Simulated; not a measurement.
# Preparing AlClO (Pmmn) as a host crystal, part 2 of 2

Aim: the runs on the perfect crystal AlClO (Pmmn) that a defect calculation needs first.

Plane-wave PAW DFT, PBEsol; single point of the host's primitive cell on a dense mesh (the session's first sound run).

So far: Starting point; Primitive cell on a dense mesh; Self-consistent run; Defect free supercell relaxed from its symmetric sites.

### Step 5. Defect free supercell relaxed from displaced atoms

This step: plane-wave PAW DFT, PBEsol; relaxation of the defect-free supercell from random displacements, a test of the host's stability.

File pristine.rattled/input.yaml:

```yaml
crystal:
  lattice:
    - [6.2777024463, 7.2757341181, 0.0]
    - [-6.2777024463, 7.2757341181, 0.0]
    - [0.0, 0.0, 8.2874769945]
  atoms:
    - { symbol: Al, position: [0.125, 0.375, 0.9007079656] }
    - { symbol: Al, position: [0.375, 0.125, 0.9007079656] }
    - { symbol: Al, position: [0.125, 0.125, 0.0992920344] }
    - { symbol: Al, position: [0.375, 0.375, 0.0992920344] }
    - { symbol: Cl, position: [0.0, 0.0, 0.6983615182] }
    - { symbol: Cl, position: [0.25, 0.25, 0.6983615182] }
    - { symbol: Cl, position: [0.0, 0.25, 0.3016384818] }
    - { symbol: Cl, position: [0.25, 0.0, 0.3016384818] }
    - { symbol: O, position: [0.0, 0.25, 0.9532312664] }
    - { symbol: O, position: [0.25, 0.0, 0.9532312664] }
    - { symbol: O, position: [0.0, 0.0, 0.0467687336] }
    - { symbol: O, position: [0.25, 0.25, 0.0467687336] }
    - { symbol: Al, position: [0.125, 0.875, 0.9007079656] }
    - { symbol: Al, position: [0.375, 0.625, 0.9007079656] }
    - { symbol: Al, position: [0.125, 0.625, 0.0992920344] }
    - { symbol: Al, position: [0.375, 0.875, 0.0992920344] }
    - { symbol: Cl, position: [0.0, 0.5, 0.6983615182] }
    - { symbol: Cl, position: [0.25, 0.75, 0.6983615182] }
    - { symbol: Cl, position: [0.0, 0.75, 0.3016384818] }
    - { symbol: Cl, position: [0.25, 0.5, 0.3016384818] }
    - { symbol: O, position: [0.0, 0.75, 0.9532312664] }
    - { symbol: O, position: [0.25, 0.5, 0.9532312664] }
    - { symbol: O, position: [0.0, 0.5, 0.0467687336] }
    - { symbol: O, position: [0.25, 0.75, 0.0467687336] }
    - { symbol: Al, position: [0.625, 0.375, 0.9007079656] }
    - { symbol: Al, position: [0.875, 0.125, 0.9007079656] }
    - { symbol: Al, position: [0.625, 0.125, 0.0992920344] }
    - { symbol: Al, position: [0.875, 0.375, 0.0992920344] }
    - { symbol: Cl, position: [0.5, 0.0, 0.6983615182] }
    - { symbol: Cl, position: [0.75, 0.25, 0.6983615182] }
    - { symbol: Cl, position: [0.5, 0.25, 0.3016384818] }
    - { symbol: Cl, position: [0.75, 0.0, 0.3016384818] }
    - { symbol: O, position: [0.5, 0.25, 0.9532312664] }
    - { symbol: O, position: [0.75, 0.0, 0.9532312664] }
    - { symbol: O, position: [0.5, 0.0, 0.0467687336] }
    - { symbol: O, position: [0.75, 0.25, 0.0467687336] }
    - { symbol: Al, position: [0.625, 0.875, 0.9007079656] }
    - { symbol: Al, position: [0.875, 0.625, 0.9007079656] }
    - { symbol: Al, position: [0.625, 0.625, 0.0992920344] }
    - { symbol: Al, position: [0.875, 0.875, 0.0992920344] }
    - { symbol: Cl, position: [0.5, 0.5, 0.6983615182] }
    - { symbol: Cl, position: [0.75, 0.75, 0.6983615182] }
    - { symbol: Cl, position: [0.5, 0.75, 0.3016384818] }
    - { symbol: Cl, position: [0.75, 0.5, 0.3016384818] }
    - { symbol: O, position: [0.5, 0.75, 0.9532312664] }
    - { symbol: O, position: [0.75, 0.5, 0.9532312664] }
    - { symbol: O, position: [0.5, 0.5, 0.0467687336] }
    - { symbol: O, position: [0.75, 0.75, 0.0467687336] }
basis:
  ecutwfc: 420
  xc_grid: 2
hamiltonian:
  xc: pbesol
kpoints:
  mp_grid: { grid: [1, 1, 1] }
scf:
  occupations: { method: fermi_dirac, width: 0.01 }
  max_iter: 80
output:
  forces: true
relax:
  f_tol: 0.01
  max_steps: 120
  random_displacement: { amplitude: 0.08, seed: 57 }
checkpoint:
  write: "../pristine.rattled.run"
  compress: false
  write_wavefunctions: false
  write_every: 100000
```

Started as:

```sh
$ dft run input.yaml --threads 4 --pin off --max-ram 7536MiB --backend cpu --events-out ev --progress --plain --runs-dir out
```

Numbers of over 12 decimals in the logs are rounded to 6 here.

What it wrote:

```text
[...]
Crystal: 48 atoms, lattice volume = 757.059 Å³
Basis set: ecut = 420 eV, 14763 PW (Γ), exchange–correlation on 144×144×120 points (8 copies of the dense FFT grid, shifted against one another)
Bands: 176, of which v1, the nominal top of the filled ones, is band 128 counted from 1 (127 counted from 0)
Symmetry: 1 space group operations
k-points: 1
[...]
SCF iter   1: F=—  HF=-34411.457568 eV  |F-HF|=—  |Δ(HF+E_count)|=         —  Δρ=9.15e-3  dr2=5.35e-1  ethr=1.77e-3  ⟨swp⟩=8.0  Hψ=930  notcnv=0  defer=13
[...]
SCF iter   7: F=-34411.300641 eV  HF=-34411.300641 eV  |F-HF|=3.48e-7  |Δ(HF+E_count)|=   7.67e-6  Δρ=1.04e-5  dr2=8.08e-7  ethr=9.77e-10  ⟨swp⟩=5.0  Hψ=564  notcnv=0
SCF 1 converged in 7 iterations: F = -34411.300641 eV  dr2 = 8.08e-7
[...]
relax step   1: F+E_penalty+E_count = -34411.30064113 eV  Δ(F+E_penalty+E_count) = +0.000e0 eV  max|allowed force component| = 2.489e0 eV/Å  Δτ_max = 0.0000 Å  (7 SCF iters, dr2 threshold 2.50e-6 eV, accepted)
[... the SCF cycles and remarks between the steps are left out from here to the last step ...]
relax step   2: F+E_penalty+E_count = -34412.74480125 eV  Δ(F+E_penalty+E_count) = -1.444e0 eV  max|allowed force component| = 1.597e0 eV/Å  Δτ_max = 0.0992 Å  (5 SCF iters, dr2 threshold 1.00e-4 eV, accepted)
relax step   3: F+E_penalty+E_count = -34413.38887925 eV  Δ(F+E_penalty+E_count) = -6.441e-1 eV  max|allowed force component| = 2.960e-1 eV/Å  Δτ_max = 0.0900 Å  (6 SCF iters, dr2 threshold 1.00e-4 eV, accepted)
relax step   4: F+E_penalty+E_count = -34413.41703458 eV  Δ(F+E_penalty+E_count) = -2.816e-2 eV  max|allowed force component| = 1.255e-2 eV/Å  Δτ_max = 0.0348 Å  (5 SCF iters, dr2 threshold 5.48e-6 eV, accepted)
relax step   5: F+E_penalty+E_count = -34413.41703562 eV  Δ(F+E_penalty+E_count) = -1.047e-6 eV  max|allowed force component| = 1.250e-2 eV/Å  Δτ_max = 0.0000 Å  (4 SCF iters, accepted)
SCF iter   1: F=—  HF=-34413.416457 eV  |F-HF|=—  |Δ(HF+E_count)|=         —  Δρ=1.02e-4  dr2=7.28e-5  ethr=2.54e-7  ⟨swp⟩=2.0  Hψ=343  notcnv=0  defer=44
[...]
SCF iter   5: F=-34413.417176 eV  HF=-34413.417176 eV  |F-HF|=2.13e-9  |Δ(HF+E_count)|=   2.87e-8  Δρ=1.60e-6  dr2=2.91e-8  ethr=3.91e-11  ⟨swp⟩=4.0  Hψ=556  notcnv=0
SCF 6 converged in 5 iterations: F = -34413.417176 eV  dr2 = 2.91e-8
relax step   6: F+E_penalty+E_count = -34413.41717598 eV  Δ(F+E_penalty+E_count) = -1.404e-4 eV  max|allowed force component| = 1.005e-3 eV/Å  Δτ_max = 0.0024 Å  (5 SCF iters, accepted)
SCF converged after 5 iterations
Free energy (F): -34413.417176 eV
[...]
Internal energy: -34413.417176 eV  (E = F + TS)
E sigma→0 (E₀):  -34413.417176 eV
Fermi energy:    5.904499 eV
[...]
--- Forces (eV/Å), atoms counted from 1 ---
  atom   1  Al    -0.00017877     0.00009502     0.00060083
  atom   2  Al    -0.00004766    -0.00027785     0.00039487
  atom   3  Al     0.00001019    -0.00019071    -0.00049219
  atom   4  Al     0.00020945     0.00008479     0.00003339
  atom   5  Cl    -0.00011569    -0.00008164     0.00024570
  atom   6  Cl     0.00014934     0.00029620     0.00013574
  atom   7  Cl    -0.00001820     0.00007561    -0.00022773
  atom   8  Cl    -0.00002999    -0.00014316     0.00002045
  atom   9  O     -0.00011719     0.00018536    -0.00025261
  atom  10  O     -0.00014842    -0.00004707    -0.00019828
  atom  11  O     -0.00014255     0.00010844     0.00010951
  atom  12  O      0.00001959    -0.00009845     0.00048599
  atom  13  Al     0.00011533     0.00001288     0.00015781
  atom  14  Al     0.00032549     0.00014044     0.00044525
  atom  15  Al     0.00021512    -0.00003737    -0.00030472
  atom  16  Al     0.00000842     0.00030618    -0.00058885
  atom  17  Cl     0.00002157     0.00010356     0.00009147
  atom  18  Cl     0.00018630     0.00010913     0.00028585
  atom  19  Cl     0.00015907     0.00003971    -0.00012098
  atom  20  Cl    -0.00011126    -0.00023711    -0.00007917
  atom  21  O      0.00004510     0.00015624    -0.00012861
  atom  22  O     -0.00005335     0.00001504    -0.00022817
  atom  23  O     -0.00012778    -0.00023509     0.00025592
  atom  24  O     -0.00006078     0.00014539     0.00033648
  atom  25  Al     0.00023206     0.00016115     0.00020955
  atom  26  Al     0.00025178     0.00031138     0.00016518
  atom  27  Al     0.00027408    -0.00018471    -0.00025645
  atom  28  Al     0.00004285     0.00030489    -0.00077617
  atom  29  Cl    -0.00015849    -0.00004215     0.00010470
  atom  30  Cl     0.00004594    -0.00015914     0.00026879
  atom  31  Cl     0.00003645     0.00006377    -0.00007358
  atom  32  Cl     0.00013309    -0.00023055    -0.00005106
  atom  33  O     -0.00025291    -0.00000363    -0.00011341
  atom  34  O      0.00005280    -0.00013232    -0.00016841
  atom  35  O     -0.00008532     0.00021329     0.00051916
  atom  36  O      0.00008801    -0.00016442     0.00053686
  atom  37  Al    -0.00016193    -0.00021988    -0.00003178
  atom  38  Al    -0.00009248    -0.00021402     0.00008641
  atom  39  Al    -0.00009351    -0.00011943    -0.00068876
  atom  40  Al    -0.00024144     0.00029955    -0.00100599
  atom  41  Cl    -0.00014631    -0.00016706    -0.00002389
  atom  42  Cl     0.00002662     0.00020297     0.00028389
  atom  43  Cl     0.00011107    -0.00009283    -0.00008159
  atom  44  Cl    -0.00012319    -0.00018164    -0.00018177
  atom  45  O      0.00000802    -0.00018034    -0.00027999
  atom  46  O     -0.00019538    -0.00011993     0.00002257
  atom  47  O     -0.00009923     0.00014733     0.00024373
  atom  48  O      0.00003939    -0.00001901     0.00025053
  max |Σ_I F_I| component: 6.35e-5 eV/Å
--- Relaxed structure (6 steps of the walk, 6 accepted, 0 SCFs on fresh bases) ---
  F+E_penalty+E_count = -34413.41717598 eV   max|allowed force component| = 1.005e-3 eV/Å
  atoms:
    - { symbol: Al, position: [0.125586, 0.374703, 0.901834] }
    - { symbol: Al, position: [0.375591, 0.124705, 0.901831] }
    - { symbol: Al, position: [0.125591, 0.124708, 0.100640] }
    - { symbol: Al, position: [0.375585, 0.374710, 0.100624] }
    - { symbol: Cl, position: [0.000585, -0.000293, 0.699334] }
    - { symbol: Cl, position: [0.250574, 0.249694, 0.699322] }
    - { symbol: Cl, position: [0.000590, 0.249705, 0.303155] }
    - { symbol: Cl, position: [0.250596, -0.000286, 0.303148] }
    - { symbol: O, position: [0.000587, 0.249703, 0.954513] }
    - { symbol: O, position: [0.250590, -0.000295, 0.954506] }
    - { symbol: O, position: [0.000591, -0.000296, 0.047981] }
    - { symbol: O, position: [0.250588, 0.249708, 0.047962] }
    - { symbol: Al, position: [0.125583, 0.874709, 0.901846] }
    - { symbol: Al, position: [0.375585, 0.624713, 0.901835] }
    - { symbol: Al, position: [0.125587, 0.624707, 0.100640] }
    - { symbol: Al, position: [0.375587, 0.874707, 0.100640] }
    - { symbol: Cl, position: [0.000583, 0.499706, 0.699333] }
    - { symbol: Cl, position: [0.250578, 0.749709, 0.699328] }
    - { symbol: Cl, position: [0.000585, 0.749705, 0.303159] }
    - { symbol: Cl, position: [0.250599, 0.499716, 0.303142] }
    - { symbol: O, position: [0.000585, 0.749706, 0.954514] }
    - { symbol: O, position: [0.250589, 0.499706, 0.954498] }
    - { symbol: O, position: [0.000593, 0.499704, 0.047976] }
    - { symbol: O, position: [0.250586, 0.749707, 0.047972] }
    - { symbol: Al, position: [0.625588, 0.374713, 0.901840] }
    - { symbol: Al, position: [0.875584, 0.124708, 0.901845] }
    - { symbol: Al, position: [0.625584, 0.124714, 0.100636] }
    - { symbol: Al, position: [0.875588, 0.374706, 0.100649] }
    - { symbol: Cl, position: [0.500597, -0.000295, 0.699329] }
    - { symbol: Cl, position: [0.750595, 0.249716, 0.699329] }
    - { symbol: Cl, position: [0.500578, 0.249708, 0.303140] }
    - { symbol: Cl, position: [0.750592, -0.000274, 0.303153] }
    - { symbol: O, position: [0.500589, 0.249707, 0.954495] }
    - { symbol: O, position: [0.750589, -0.000290, 0.954513] }
    - { symbol: O, position: [0.500588, -0.000293, 0.047969] }
    - { symbol: O, position: [0.750585, 0.249713, 0.047971] }
    - { symbol: Al, position: [0.625592, 0.874707, 0.901851] }
    - { symbol: Al, position: [0.875589, 0.624708, 0.901849] }
    - { symbol: Al, position: [0.625588, 0.624707, 0.100648] }
    - { symbol: Al, position: [0.875588, 0.874707, 0.100659] }
    - { symbol: Cl, position: [0.500595, 0.499717, 0.699329] }
    - { symbol: Cl, position: [0.750583, 0.749701, 0.699337] }
    - { symbol: Cl, position: [0.500589, 0.749712, 0.303153] }
    - { symbol: Cl, position: [0.750594, 0.499710, 0.303158] }
    - { symbol: O, position: [0.500587, 0.749709, 0.954512] }
    - { symbol: O, position: [0.750591, 0.499710, 0.954514] }
    - { symbol: O, position: [0.500589, 0.499707, 0.047970] }
    - { symbol: O, position: [0.750586, 0.749711, 0.047984] }
```

Wall time 9.2 s (4 threads of Intel Xeon Platinum 8375C at 2.90GHz (Ice Lake), shared host); peak memory 1 GiB.

The steps of the relaxation:

```
step  energy less that of the first step (eV)  largest force component (eV/Å)
   1                                   0.0000                          2.4887
   2                                  -1.4442                          1.5967
   3                                  -2.0882                          0.2960
   4                                  -2.1164                          0.0126
   5                                  -2.1164                          0.0125
   6                                  -2.1165                          0.0010
```

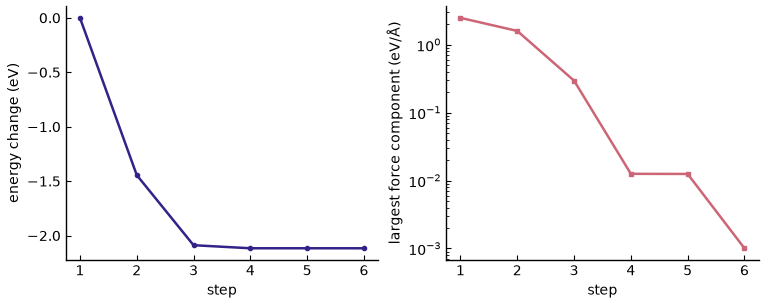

Energy and largest force along the relaxation.

The relaxation ends 44 meV an atom lower than the displaced start, with a largest force component of 0.0010 eV/Å.

### Step 6. Outcome

| Quantity | Value |
| --- | --- |
| supercell relaxed in its symmetry less the displaced and relaxed one | 0.000 eV |
| energy an atom at the zone centre alone less that on the dense mesh | 0.004 eV |

Step 5: The energy fell by 2.117 eV from the randomly displaced start; the atoms end within 0.005 Å of the sites as typed, once the mean shift is taken out. The displaced cell ends within 0.01 eV of the symmetric one relaxed in its symmetry, so no lower structure shows in this supercell. All at zero temperature.

[Logs are printed without paths, hosts, clocks, repeated set-up lines and the standing remarks that a program may print on its own settings, such as how far it seeks lower states.]

[Hosts, paths, dates, database ids (printed as entryN), source tags and the programs' standing remarks are cut or masked in the printed files.]

[Runs of the host that timed out are not shown.]

[For some hosts the program warned that the k-mesh of the response run may be too coarse for force constants and the static dielectric constant; such warnings are not always shown.]
